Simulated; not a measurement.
# As₂O₅: crystal structure

As₂O₅, orthorhombic, space group P2₁2₁2₁ (No. 19), with a = 4.644 Å, b = 8.566 Å and c = 8.695 Å. The picture shows the structure after relaxing cell and atoms with PBEsol.

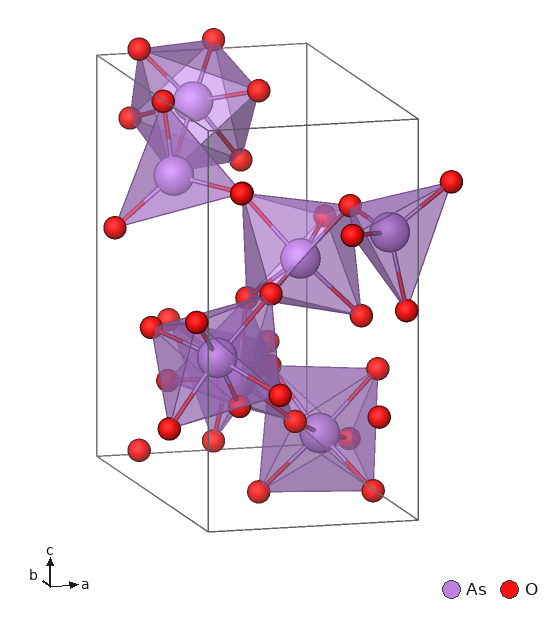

The As atoms sit inside the shaded polyhedra. The frame is the conventional cell. Atoms beyond the cell are drawn where they complete the neighbours of those inside.

Of the 8 As atoms in the cell, 4 have four O neighbours, 1.69–1.72 Å away, at the corners of a distorted tetrahedron. The other 4 have six O neighbours, 1.80–1.87 Å away, at the corners of a distorted octahedron. Each O is bound to two As. Taken together, the bonds run through the whole crystal in three dimensions.

With 4 formula units in a cell of 345.9 Å³ the density is 4.41 g/cm³. The run says nothing on whether this crystal structure is the stable one.

Cost of the run (cell relaxation, PBEsol, As2O5, 28 atoms, k-mesh 6×3×3, cutoff 420 eV): 97 s of wall time on 4 threads of Arm Neoverse V2, shared host.
